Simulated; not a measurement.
## Geometry relaxation of C (part 1 of 3)

C (slab, 16 atoms in the cell), computed with DFT PBEsol, scalar-relativistic, plane waves, PAW, no spin polarisation.

The structure derives from an entry of the Crystallography Open Database. The input holds or restrains some coordinates. Forces given for the steps count only the free coordinates. It belongs to a series of runs on one base structure; here: upper atoms moved at random (sigma 0.25 Å), then relaxed. Figures and captions count atoms from 1; the log counts them from 0 in places.

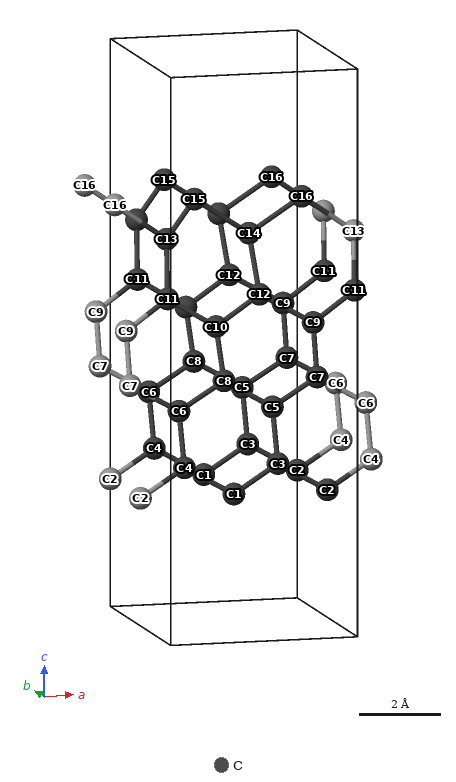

Fig. 1: The structure as given in the input (ball-and-stick view of the 1 × 2 repeat of the cell, with the vacuum cut short, seen slightly off an axis; neighbours outside the cell are drawn fainter; atoms are numbered from 1 in the order of the input). An atom can appear more than once, as a periodic image. Near neighbours in the periodic cell (some may lie outside the picture): C has 2 C at 1.21 to 1.72 Å; C has 3 C at 1.21 to 1.72 Å.

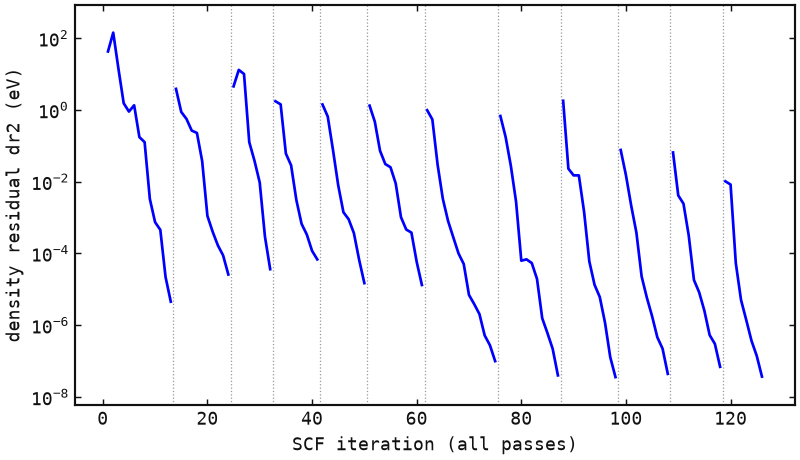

Fig. 2: Convergence of the self-consistent field: density residual dr2 against the SCF iteration. The dotted lines part the SCF passes of the relaxation: geometry steps, rejected trials and re-solves on a re-selected basis. The 12 passes take 8 to 14 iterations each, 126 in all.

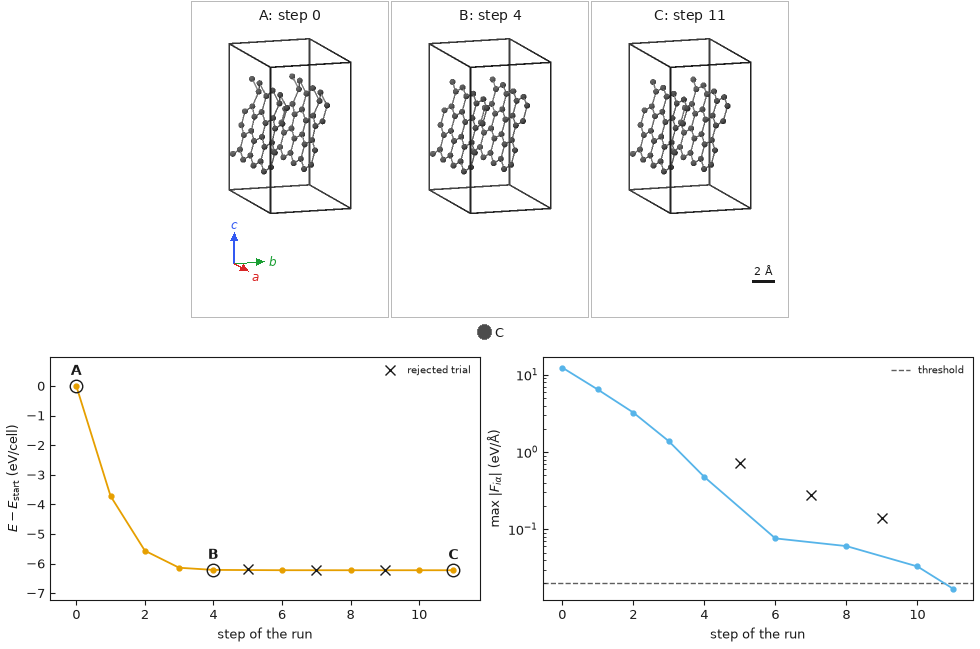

Fig. 3: Frames of the restrained relaxation (ball-and-stick view of the 2 × 2 repeat of the cell, with the vacuum cut short (origin shifted), seen slightly off an axis) above the curves, on which the letters mark them (the first geometry is step 0 here and step 1 in the log).

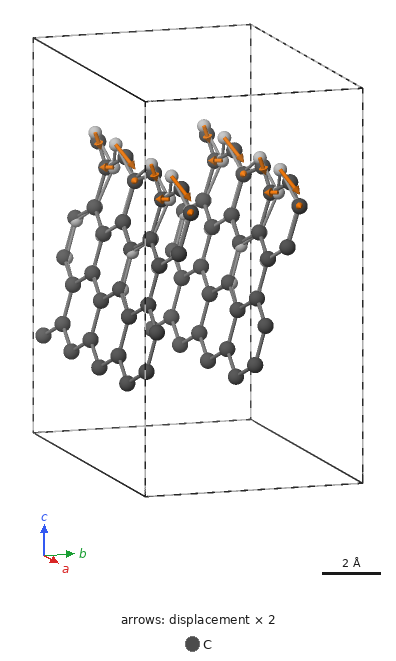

Fig. 4: Start (faint) and end (solid) with the displacements as orange arrows, magnified 2 times (ball-and-stick view of the 2 × 2 repeat of the cell, with the vacuum cut short (origin shifted), seen slightly off an axis). C15 moves most: 0.57 Å. The cell doesn't change. Distances before and after: C14–C15 1.723 → 1.379 Å, C13–C16 1.676 → 1.378 Å, C14–C16 1.647 → 1.380 Å, C13–C15 1.206 → 1.378 Å. Among the angles that change: C13–C15–C14 91.0° → 126.3°, C15–C13–C16 89.5° → 122.2°, C11–C13–C15 139.6° → 118.9°. The energy falls by 6.225 eV per cell of the calculation in 11 geometry steps. The largest force component goes from 12 to 0.017 eV/Å. The line search rejected the trial steps at points 5, 7, 9 (counted from 0) and went back. (Atoms are counted from 1 in the order of the input.)

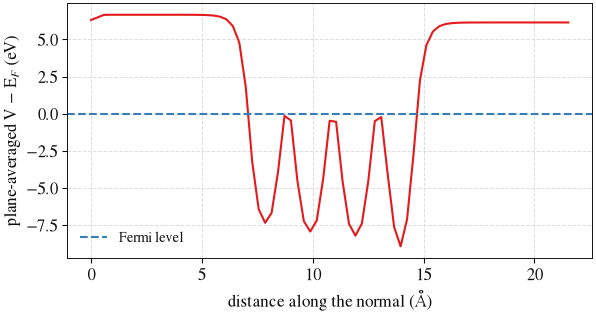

Fig. 5: Plane average of the electrostatic potential energy of an electron across the cell, from the Fermi level. The vacuum level lies 6.15 eV above the Fermi level on the upper side and 6.66 eV on the lower.

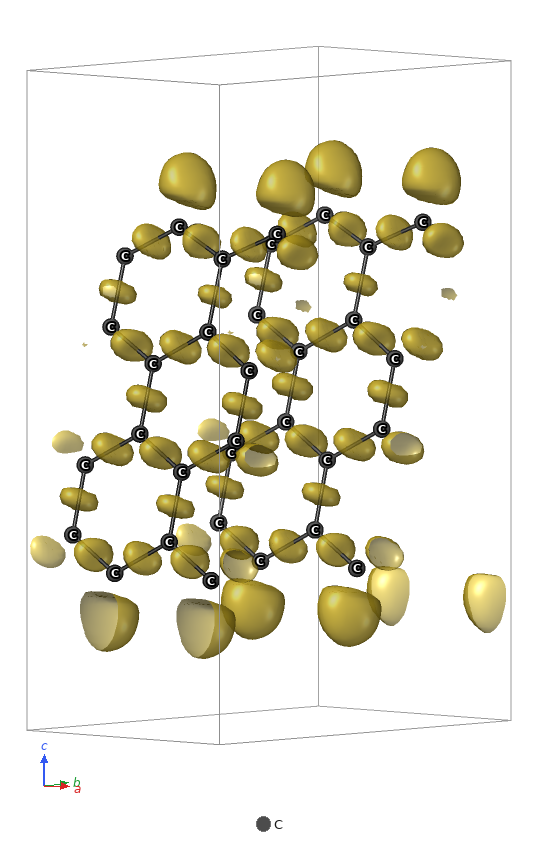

Fig. 6: Isosurface of the electron localisation function at 0.85 (yellow), seen at an oblique angle. Only the valence region is drawn (cores and ρ < 0.01 e/Å³ removed). Sticks mark near contacts. C–C (1.42 Å): the ELF peaks at about 0.95 between the atoms, which marks localised, shared-pair bonding. Core electrons are frozen (PAW), so the fields are smoothed inside the atomic spheres.

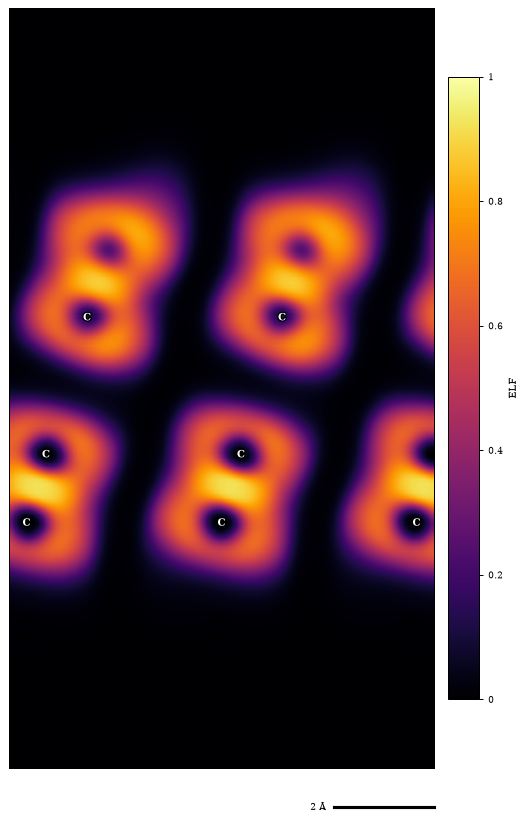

Fig. 7: Electron localisation function on the (100) plane of the calculation cell, a cut from vacuum to vacuum.

These pictures come from the run below.

## The input
```yaml
crystal:
  lattice:
    - [4.9176558843, 0.0, 0.0]
    - [0.6147192242, 3.8418053367, 0.0]
    - [0.0, 0.0, 21.8201621569]
  atoms:
    - { symbol: C, position: [0.3590254301, 0.1280047058, 0.3437188022] }
    - { symbol: C, position: [0.8590254301, 0.1280047058, 0.3437188022] }
    - { symbol: C, position: [0.6025809851, 0.1792174953, 0.3749800352] }
    - { symbol: C, position: [0.1025809851, 0.1792174953, 0.3749800352] }
    - { symbol: C, position: [0.5898286377, 0.2816158064, 0.4374858564] }
    - { symbol: C, position: [0.0898286377, 0.2816158064, 0.4374858564] }
    - { symbol: C, position: [0.8394992979, 0.3492583883, 0.4676482527] }
    - { symbol: C, position: [0.3401044304, 0.3384878222, 0.4683920573] }
    - { symbol: C, position: [0.8336350184, 0.4426259125, 0.527839625] }
    - { symbol: C, position: [0.3125148367, 0.4327566002, 0.5285305462] }
    - { symbol: C, position: [0.0650360719, 0.506548577, 0.5608943511] }
    - { symbol: C, position: [0.5541115096, 0.4881791721, 0.561731656] }
    - { symbol: C, position: [0.0841108587, 0.6559319356, 0.6255448952] }
    - { symbol: C, position: [0.5185736734, 0.6199936765, 0.6289755018] }
    - { symbol: C, position: [0.2240725066, 0.6050391756, 0.6710342213] }
    - { symbol: C, position: [0.8033247402, 0.6337979235, 0.6679710501] }
basis:
  ecutwfc: 420
kpoints:
  mp_grid: { grid: [6, 7, 1] }
hamiltonian:
  xc: pbesol
scf:
  occupations: { method: gaussian, width: 0.05 }
output:
  forces: true
  eigenvalues: true
  write_density: true
  write_potential: true
  elf: true
  volumetric_format: npy
relax:
  adjacent_minimum: "off"
  f_tol: 0.02
  max_steps: 90
  constraints: [{ sites: [0, 1, 2, 3, 4, 5] }]
efield:
  axis: 3
  dipole_correction: true
  ramp_width: 0.04
```

Launch command:
```bash
dft run input.yaml --threads 2 --pin off --max-ram 5120MiB --backend cpu --events-out ev --progress --plain --runs-dir out
```

## Output
```
Engine: dft, x86_64-unknown-linux-gnu
Pseudopotentials: kind: paw
Pseudopotential: C, paw, valence charge 4, recommended cutoff 420 eV (normal), C.paw
Functional definition: PBEsol
  exchange = pbesol_x
  correlation = pbesol_c
Crystal: 16 atoms, lattice volume = 412.241 Å³
Basis set: ecut = 420 eV, 8093 PW (Γ), exchange–correlation on 72×54×300 points (8 copies of the dense FFT grid, shifted against one another)
Bands: 48, of which v1, the nominal top of the filled ones, is band 32 counted from 1 (31 counted from 0)
Symmetry: 1 space group operations
Space group: P1 (ITA 1), of the structure as read, at distance tolerance 7.4e-5 Å
k-points: 22 of 42 (time reversal used)
Non-local potential: C, projectors of the file, l = 0: 2, l = 1: 2, l = 2: 1
PAW form: soft (Blöchl's): semilocal exchange-correlation on the pseudo side does not see the compensation charge
PAW frozen core: C, regenerated for the run's functional, and the local potential with it (the file was generated under x = pbe(κ = 0.804, μ = 0.2195149727645171), c = pbe(β = 0.06672455060314922))
PAW one-centre angular grid: C, 110 points (default); XC on 64 Gauss nodes
Initial density: superposition of atomic densities (neutral atoms: chi_scale 0, normalization atom), corrected by the library's trained network
Initial wavefunctions: pseudopotential atomic-orbital guess
Functional: x = pbesol(κ = 0.804, μ = 0.12345679012345678), c = pbesol(β = 0.046)
SCF iter   1: F=—  HF=-3927.864695 eV  |F-HF|=—  |Δ(HF+E_count)|=         —  Δρ=3.65e-2  dr2=4.24e1  ethr=1.77e-3  p=-0.042 e·Å  D=-1.86e-2 V/Å  ΔV_dip=0.41 eV  dr2_dipole=2.24e1  V_vac-E_F(+/−)=7.58/7.17 eV  ⟨swp⟩=11.3  Hψ=6909  notcnv=0  defer=137
efield: sawtooth ramp at fractional position 0.9874 (placed from the atoms, in the widest stretch of the axis that holds none; the zero of the levels goes with the place), width 0.0400; the density the first Hamiltonian is built on has a dipole p = -0.042 e·Å; the dipole correction subtracts the counter field D = -1.86e-2 V/Å, which shifts the + side's vacuum level by +0.41 eV against the − side's; the planar-averaged density in the ramp window peaks in size at 1.4e-4 e/Å³
preconditioner: auto → LDOS  [metal: Δε(μ)=0.011 eV  Ē_g=13.028 eV  σ=0.050 eV  W_gap=0.13  n_scr=54 (ndim 8)  ℏωp=14.6 eV  f_vac=0.541  D(μ)=8.76/eV (n_scr^D=54)  β→1.0]
SCF iter   2: F=—  HF=-3931.569151 eV  |F-HF|=—  |Δ(HF+E_count)|=    3.70e0  Δρ=6.86e-2  dr2=1.42e2  ethr=1.77e-3  p=0.191 e·Å  D=8.37e-2 V/Å  ΔV_dip=-1.83 eV  dr2_dipole=7.31e1  V_vac-E_F(+/−)=6.06/7.88 eV  ⟨swp⟩=3.1  Hψ=2054  notcnv=0  defer=192  recentre
SCF iter   3: F=—  HF=-3927.364250 eV  |F-HF|=—  |Δ(HF+E_count)|=    4.20e0  Δρ=2.05e-2  dr2=1.39e1  ethr=1.77e-3  p=0.070 e·Å  D=3.09e-2 V/Å  ΔV_dip=-0.67 eV  dr2_dipole=7.92e0  V_vac-E_F(+/−)=6.53/7.20 eV  ⟨swp⟩=3.0  Hψ=1881  notcnv=0  defer=197
SCF iter   4: F=—  HF=-3927.142513 eV  |F-HF|=—  |Δ(HF+E_count)|=   2.22e-1  Δρ=9.93e-3  dr2=1.53e0  ethr=1.77e-3  p=0.025 e·Å  D=1.10e-2 V/Å  ΔV_dip=-0.24 eV  dr2_dipole=7.76e-1  V_vac-E_F(+/−)=6.85/7.09 eV  ⟨swp⟩=1.1  Hψ=1098  notcnv=0  defer=193
SCF iter   5: F=—  HF=-3927.086101 eV  |F-HF|=—  |Δ(HF+E_count)|=   5.64e-2  Δρ=7.63e-3  dr2=8.96e-1  ethr=1.77e-3  p=-0.008 e·Å  D=-3.69e-3 V/Å  ΔV_dip=0.08 eV  dr2_dipole=3.83e-1  V_vac-E_F(+/−)=7.04/6.96 eV  ⟨swp⟩=1.6  Hψ=1070  notcnv=0  defer=190
SCF iter   6: F=—  HF=-3927.081185 eV  |F-HF|=—  |Δ(HF+E_count)|=   4.92e-3  Δρ=7.18e-3  dr2=1.34e0  ethr=1.40e-3  p=-0.045 e·Å  D=-1.97e-2 V/Å  ΔV_dip=0.43 eV  dr2_dipole=6.73e-1  V_vac-E_F(+/−)=7.17/6.74 eV  ⟨swp⟩=1.0  Hψ=1025  notcnv=0  defer=191
SCF iter   7: F=—  HF=-3927.073556 eV  |F-HF|=—  |Δ(HF+E_count)|=   7.63e-3  Δρ=2.71e-3  dr2=1.74e-1  ethr=1.40e-3  p=-0.042 e·Å  D=-1.84e-2 V/Å  ΔV_dip=0.40 eV  dr2_dipole=7.98e-2  V_vac-E_F(+/−)=7.15/6.75 eV  ⟨swp⟩=1.0  Hψ=937  notcnv=0  defer=191
SCF iter   8: F=—  HF=-3927.074839 eV  |F-HF|=—  |Δ(HF+E_count)|=   1.28e-3  Δρ=1.85e-3  dr2=1.26e-1  ethr=2.72e-4  p=-0.042 e·Å  D=-1.86e-2 V/Å  ΔV_dip=0.41 eV  dr2_dipole=7.25e-2  V_vac-E_F(+/−)=7.14/6.73 eV  ⟨swp⟩=1.0  Hψ=865  notcnv=0  defer=191
SCF iter   9: F=—  HF=-3927.073958 eV  |F-HF|=—  |Δ(HF+E_count)|=   8.81e-4  Δρ=5.33e-4  dr2=3.28e-3  ethr=1.96e-4  p=-0.049 e·Å  D=-2.15e-2 V/Å  ΔV_dip=0.47 eV  dr2_dipole=1.37e-3  V_vac-E_F(+/−)=7.16/6.69 eV  ⟨swp⟩=1.0  Hψ=865  notcnv=0  defer=191
SCF iter  10: F=—  HF=-3927.073749 eV  |F-HF|=—  |Δ(HF+E_count)|=   2.09e-4  Δρ=2.77e-4  dr2=7.40e-4  ethr=5.13e-6  p=-0.053 e·Å  D=-2.31e-2 V/Å  ΔV_dip=0.50 eV  dr2_dipole=2.69e-4  V_vac-E_F(+/−)=7.16/6.66 eV  ⟨swp⟩=1.0  Hψ=874  notcnv=0  defer=191
SCF iter  11: F=—  HF=-3927.073752 eV  |F-HF|=—  |Δ(HF+E_count)|=   3.11e-6  Δρ=1.45e-4  dr2=4.52e-4  ethr=1.16e-6  p=-0.055 e·Å  D=-2.43e-2 V/Å  ΔV_dip=0.53 eV  dr2_dipole=2.41e-4  V_vac-E_F(+/−)=7.16/6.63 eV  ⟨swp⟩=2.3  Hψ=1315  notcnv=0  defer=191
SCF iter  12: F=—  HF=-3927.073749 eV  |F-HF|=—  |Δ(HF+E_count)|=   2.81e-6  Δρ=5.16e-5  dr2=2.20e-5  ethr=7.06e-7  p=-0.056 e·Å  D=-2.47e-2 V/Å  ΔV_dip=0.54 eV  dr2_dipole=5.13e-6  V_vac-E_F(+/−)=7.16/6.62 eV  ⟨swp⟩=1.0  Hψ=865  notcnv=0  defer=191
SCF iter  13: F=-3927.073751 eV  HF=-3927.073752 eV  |F-HF|=1.68e-6  |Δ(HF+E_count)|=   3.38e-6  Δρ=2.87e-5  dr2=4.49e-6  ethr=1.56e-8  p=-0.056 e·Å  D=-2.47e-2 V/Å  ΔV_dip=0.54 eV  dr2_dipole=4.78e-8  V_vac-E_F(+/−)=7.16/6.62 eV  ⟨swp⟩=29.1  Hψ=11343  notcnv=0
SCF 1 converged in 13 iterations: F = -3927.073751 eV  dr2 = 4.49e-6
  greatest PAW one-centre occupation: 0.712 electrons in one spin orbital (limit 2), on the C atom at site 14 (counted from 0), in its partial waves of l = 0
relax step   1: F+E_penalty+E_count = -3927.07375056 eV  Δ(F+E_penalty+E_count) = +0.000e0 eV  max|allowed force component| = 1.241e1 eV/Å  Δτ_max = 0.0000 Å  (13 SCF iters, dr2 threshold 1.00e-5 eV, accepted)
Initial density: handed on by an earlier stage of this run
Initial wavefunctions: those handed on with the density
```

Run time: the PBEsol relaxation behind this (16 atoms in its input) took 2.9 min (wall time) on 2 threads of Intel Xeon 6975P-C (Granite Rapids), with a peak memory of 0.83 GiB. The host was shared with other jobs. The program was a development build.
